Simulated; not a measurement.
**Geometry relaxation of Ta3H (part 1 of 2)**

The run: geometry relaxation of Ta3H (slab, 4 atoms in the cell). Method and program: DFT PBE, scalar-relativistic, plane waves, PAW, no spin polarisation.

The structure derives from an entry of the Crystallography Open Database. The input holds or restrains some coordinates. Forces given for the steps count only the free coordinates.

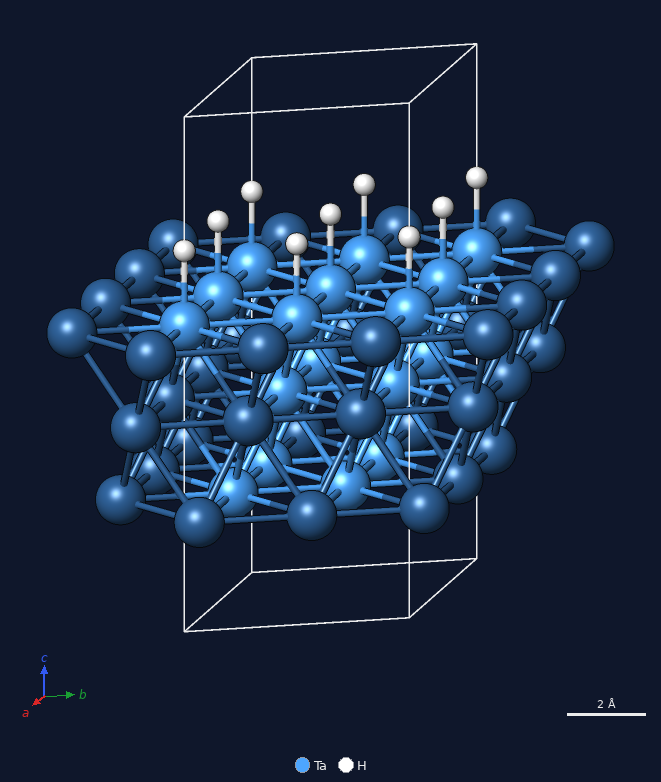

Figure 1. The structure as given in the input (ball-and-stick view of the 2 × 2 repeat of the cell, with the vacuum cut short, seen slightly off an axis; neighbours outside the cell are drawn fainter). An atom can appear more than once, as a periodic image.

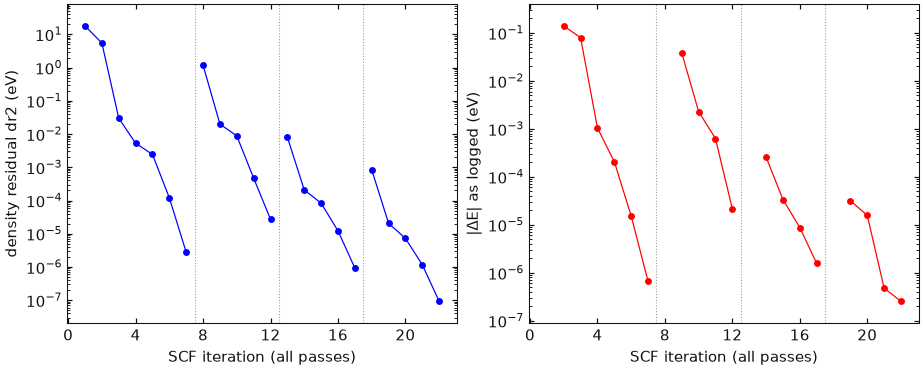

Figure 2. Convergence of the self-consistent field: density residual dr2 and size of the energy change against the SCF iteration. The dotted lines part the SCF passes of the relaxation: geometry steps, rejected trials and re-solves on a re-selected basis. The passes take 7, 5, 5 and 5 iterations.

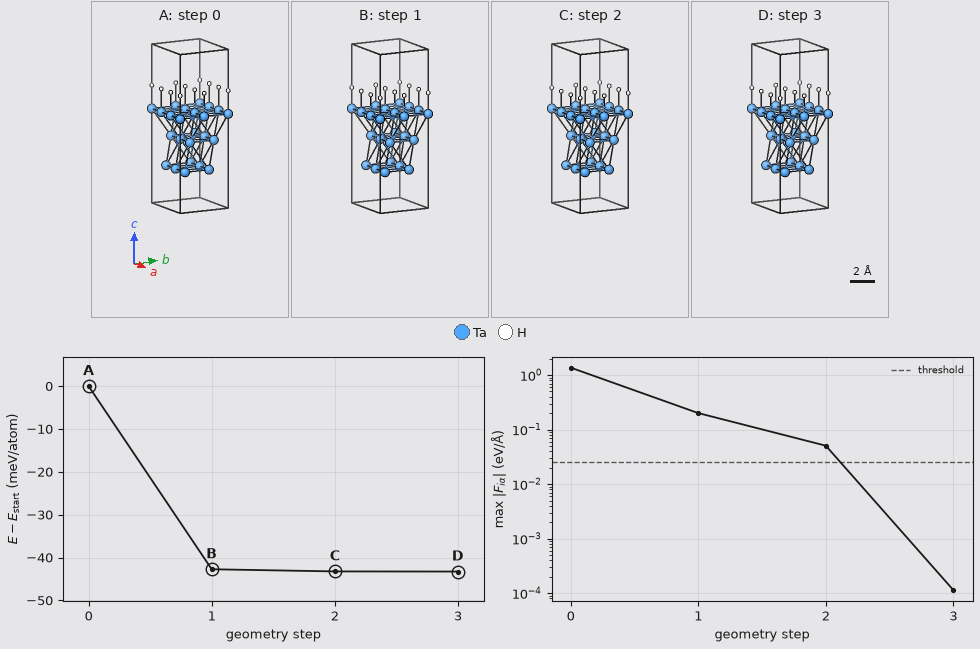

Figure 3. Frames of the restrained relaxation (ball-and-stick view of the 3 × 2 repeat of the cell, with the vacuum cut short, seen slightly off an axis) above the curves, on which the letters mark them (the first geometry is step 0 here and step 1 in the log).

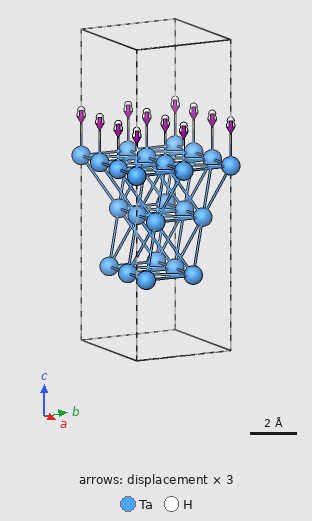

Figure 4. Start (faint) and end (solid) with the displacements as pink arrows, magnified 3 times (ball-and-stick view of the 3 × 2 repeat of the cell, with the vacuum cut short, seen slightly off an axis). The largest move is that of H4, 0.22 Å. Ta stays in place. The cell stays as it was. Among the contacts that change: Ta3–H4 2.020 → 1.804 Å. After 3 geometry steps the energy has fallen by 43.3 meV per atom. The largest force component goes from 1.4 to 0.00011 eV/Å. (Atoms are counted from 1 in the order of the input.)

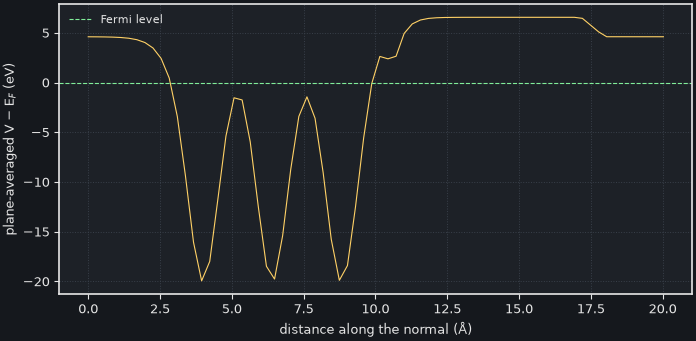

Figure 5. Plane average of the electrostatic potential energy of an electron across the cell, from the Fermi level. The vacuum level lies 6.57 eV above the Fermi level on the upper side and 4.61 eV on the lower.

The input that produced these results follows, with the program's output.

### Input file
```yaml
crystal:
  lattice:
    - [2.9861255123, 0.0, 0.0]
    - [-1.4930627561, 2.5860605525, 0.0]
    - [0.0, 0.0, 20.3079350769]
  atoms:
    - { symbol: Ta, position: [0.6666666667, 0.3333333333, 0.1969673423] }
    - { symbol: Ta, position: [0.3333333333, 0.6666666667, 0.3153301094] }
    - { symbol: Ta, position: [0.0, 0.0, 0.4337188908] }
    - { symbol: H, position: [0.0, 0.0, 0.5331873987] }
basis:
  ecutwfc: 420
kpoints:
  mp_grid: { grid: [9, 9, 1] }
hamiltonian:
  xc: pbe
scf:
  occupations: { method: gaussian, width: 0.1 }
output:
  forces: true
  eigenvalues: true
relax:
  adjacent_minimum: "off"
  f_tol: 0.025
  max_steps: 16
  constraints: [{ sites: [0, 1, 2] }, { sites: [3], fix: xy }]
efield:
  axis: 3
  dipole_correction: true
  ramp_width: 0.04
```

Command:
```bash
dft run input.yaml --threads 1 --pin off --max-ram 3072MiB --backend cpu --events-out ev --progress --plain --runs-dir out
```

### Log
```
Engine: dft, x86_64-unknown-linux-gnu
Pseudopotentials: kind: paw
Pseudopotential: Ta, paw, valence charge 13, recommended cutoff 420 eV (normal), Ta.paw
Pseudopotential: H, paw, valence charge 1, recommended cutoff 420 eV (normal), H.paw
Functional definition: PBE
  parameter kappa = 0.804
  parameter beta = 0.06672455060314922
  exchange = pbe_x(kappa = kappa, mu = beta*pi^2/3)
  correlation = pbe_c(beta = beta)
Crystal: 4 atoms, lattice volume = 156.824 Å³
Basis set: ecut = 420 eV, 2983 PW (Γ), exchange–correlation on 40×40×288 points (8 copies of the dense FFT grid, shifted against one another)
Bands: 24, of which v1, the nominal top of the filled ones, is band 20 counted from 1 (19 counted from 0)
Symmetry: 6 space group operations
Space group: P3m1 (ITA 156), of the structure as read, at distance tolerance 5.4e-5 Å
k-points: 12 of 81 (time reversal used)
Non-local potential: Ta, projectors of the file, l = 0: 3, l = 1: 2, l = 2: 2, l = 3: 1
Non-local potential: H, projectors of the file, l = 0: 2, l = 1: 1
PAW form: soft (Blöchl's): semilocal exchange-correlation on the pseudo side does not see the compensation charge
PAW one-centre angular grid: Ta, 590 points (default); XC on 64 Gauss nodes
PAW one-centre angular grid: H, 110 points (default); XC on 64 Gauss nodes
Initial density: superposition of atomic densities (neutral atoms: chi_scale 0, normalization atom), corrected by the library's trained network
Initial wavefunctions: pseudopotential atomic-orbital guess
Functional: x = pbe(κ = 0.804, μ = 0.2195149727645171), c = pbe(β = 0.06672455060314922)
SCF iter   1: F=—  HF=-29809.118156 eV  |F-HF|=—  |Δ(HF+E_count)|=         —  Δρ=1.87e-2  dr2=1.79e1  ethr=1.77e-3  p=-0.053 e·Å  D=-6.15e-2 V/Å  ΔV_dip=1.25 eV  dr2_dipole=8.85e0  V_vac-E_F(+/−)=6.39/5.15 eV  ⟨swp⟩=6.8  Hψ=1421  notcnv=0
efield: sawtooth ramp at fractional position 0.8451 (placed from the atoms, in the widest stretch of the axis that holds none; the zero of the levels goes with the place), width 0.0400; the density the first Hamiltonian is built on has a dipole p = -0.053 e·Å; the dipole correction subtracts the counter field D = -6.15e-2 V/Å, which shifts the + side's vacuum level by +1.25 eV against the − side's; the planar-averaged density in the ramp window peaks in size at 5.9e-5 e/Å³
preconditioner: auto → LDOS  [metal: Δε(μ)=0.080 eV  Ē_g=3.194 eV  σ=0.100 eV  W_gap=0.42  n_scr=14 (ndim 8)  ℏωp=11.9 eV  f_vac=0.512  D(μ)=4.20/eV (n_scr^D=14)  β→1.0]
SCF iter   2: F=—  HF=-29808.977804 eV  |F-HF|=—  |Δ(HF+E_count)|=   1.40e-1  Δρ=1.13e-2  dr2=5.46e0  ethr=1.77e-3  p=-0.099 e·Å  D=-1.14e-1 V/Å  ΔV_dip=2.32 eV  dr2_dipole=2.57e0  V_vac-E_F(+/−)=6.76/4.45 eV  ⟨swp⟩=2.1  Hψ=425  notcnv=0
SCF iter   3: F=—  HF=-29808.898015 eV  |F-HF|=—  |Δ(HF+E_count)|=   7.98e-2  Δρ=1.93e-3  dr2=2.99e-2  ethr=1.77e-3  p=-0.080 e·Å  D=-9.27e-2 V/Å  ΔV_dip=1.88 eV  dr2_dipole=1.33e-3  V_vac-E_F(+/−)=6.54/4.66 eV  ⟨swp⟩=1.9  Hψ=344  notcnv=0
SCF iter   4: F=—  HF=-29808.896975 eV  |F-HF|=—  |Δ(HF+E_count)|=   1.04e-3  Δρ=7.85e-4  dr2=5.29e-3  ethr=7.47e-5  p=-0.080 e·Å  D=-9.19e-2 V/Å  ΔV_dip=1.87 eV  dr2_dipole=2.86e-3  V_vac-E_F(+/−)=6.52/4.65 eV  ⟨swp⟩=2.0  Hψ=394  notcnv=0  defer=1
SCF iter   5: F=—  HF=-29808.896769 eV  |F-HF|=—  |Δ(HF+E_count)|=   2.06e-4  Δρ=3.81e-4  dr2=2.43e-3  ethr=1.32e-5  p=-0.081 e·Å  D=-9.39e-2 V/Å  ΔV_dip=1.91 eV  dr2_dipole=1.02e-3  V_vac-E_F(+/−)=6.52/4.61 eV  ⟨swp⟩=2.0  Hψ=378  notcnv=0  defer=1
SCF iter   6: F=—  HF=-29808.896784 eV  |F-HF|=—  |Δ(HF+E_count)|=   1.53e-5  Δρ=1.22e-4  dr2=1.20e-4  ethr=6.07e-6  p=-0.082 e·Å  D=-9.45e-2 V/Å  ΔV_dip=1.92 eV  dr2_dipole=6.20e-5  V_vac-E_F(+/−)=6.52/4.60 eV  ⟨swp⟩=1.2  Hψ=292  notcnv=0  defer=1
SCF iter   7: F=-29808.896783 eV  HF=-29808.896785 eV  |F-HF|=2.41e-6  |Δ(HF+E_count)|=   6.62e-7  Δρ=2.91e-5  dr2=2.77e-6  ethr=3.91e-8  p=-0.082 e·Å  D=-9.49e-2 V/Å  ΔV_dip=1.93 eV  dr2_dipole=1.08e-6  V_vac-E_F(+/−)=6.52/4.59 eV  ⟨swp⟩=7.5  Hψ=1539  notcnv=0
SCF 1 converged in 7 iterations: F = -29808.896783 eV  dr2 = 2.77e-6
  greatest PAW one-centre occupation: 0.999 electrons in one spin orbital (limit 2), on the Ta atom at site 2 (counted from 0), in its partial waves of l = 0
relax step   1: F+E_penalty+E_count = -29808.89678254 eV  Δ(F+E_penalty+E_count) = +0.000e0 eV  max|allowed force component| = 1.369e0 eV/Å  Δτ_max = 0.0000 Å  (7 SCF iters, dr2 threshold 1.56e-5 eV, accepted)
Initial density: handed on by an earlier stage of this run
Initial wavefunctions: those handed on with the density
iter 1 solved again at ethr=2.85e-3 eV; its pass at ethr=3.10e-3 eV (dr2=1.14e0 eV) is discarded
SCF iter   1: F=—  HF=-29809.108745 eV  |F-HF|=—  |Δ(HF+E_count)|=         —  Δρ=9.36e-3  dr2=1.18e0  ethr=2.85e-3  p=-0.082 e·Å  D=-9.49e-2 V/Å  ΔV_dip=1.93 eV  dr2_dipole=5.31e-1  V_vac-E_F(+/−)=6.60/4.67 eV  ⟨swp⟩=1.1  Hψ=1041  notcnv=0  defer=1
efield: sawtooth ramp at fractional position 0.8451 (handed on by an earlier solve), width 0.0400; the density the first Hamiltonian is built on has a dipole p = -0.082 e·Å; the dipole correction subtracts the counter field D = -9.49e-2 V/Å, which shifts the + side's vacuum level by +1.93 eV against the − side's; the planar-averaged density in the ramp window peaks in size at 1.2e-5 e/Å³
preconditioner: auto → LDOS  [metal: Δε(μ)=0.060 eV  Ē_g=3.218 eV  σ=0.100 eV  W_gap=0.33  n_scr=14 (ndim 8)  ℏωp=11.9 eV  f_vac=0.521  D(μ)=5.93/eV (n_scr^D=58)  β→1.0]
SCF iter   2: F=—  HF=-29809.070632 eV  |F-HF|=—  |Δ(HF+E_count)|=   3.81e-2  Δρ=2.61e-3  dr2=1.99e-2  ethr=2.85e-3  p=-0.083 e·Å  D=-9.60e-2 V/Å  ΔV_dip=1.95 eV  dr2_dipole=2.05e-4  V_vac-E_F(+/−)=6.55/4.60 eV  ⟨swp⟩=1.2  Hψ=289  notcnv=0  defer=1
SCF iter   3: F=—  HF=-29809.068342 eV  |F-HF|=—  |Δ(HF+E_count)|=   2.29e-3  Δρ=1.19e-3  dr2=8.79e-3  ethr=4.99e-5  p=-0.085 e·Å  D=-9.82e-2 V/Å  ΔV_dip=1.99 eV  dr2_dipole=2.37e-3  V_vac-E_F(+/−)=6.60/4.61 eV  ⟨swp⟩=2.9  Hψ=581  notcnv=0  defer=1
SCF iter   4: F=—  HF=-29809.067715 eV  |F-HF|=—  |Δ(HF+E_count)|=   6.27e-4  Δρ=4.21e-4  dr2=4.70e-4  ethr=2.20e-5  p=-0.084 e·Å  D=-9.68e-2 V/Å  ΔV_dip=1.97 eV  dr2_dipole=5.97e-5  V_vac-E_F(+/−)=6.58/4.61 eV  ⟨swp⟩=2.3  Hψ=435  notcnv=0  defer=1
SCF iter   5: F=-29809.067680 eV  HF=-29809.067694 eV  |F-HF|=1.41e-5  |Δ(HF+E_count)|=   2.14e-5  Δρ=8.30e-5  dr2=2.72e-5  ethr=2.50e-7  p=-0.084 e·Å  D=-9.66e-2 V/Å  ΔV_dip=1.96 eV  dr2_dipole=1.14e-7  V_vac-E_F(+/−)=6.57/4.61 eV  ⟨swp⟩=8.4  Hψ=1732  notcnv=0
SCF 2 converged in 5 iterations: F = -29809.067680 eV  dr2 = 2.72e-5
```

Timing: the PBE relaxation behind this (4 atoms in its input) took 8.4 s on one thread of Intel Xeon 6975P-C (Granite Rapids), with a peak memory of 0.41 GiB. The host was shared, and the program was a development build.
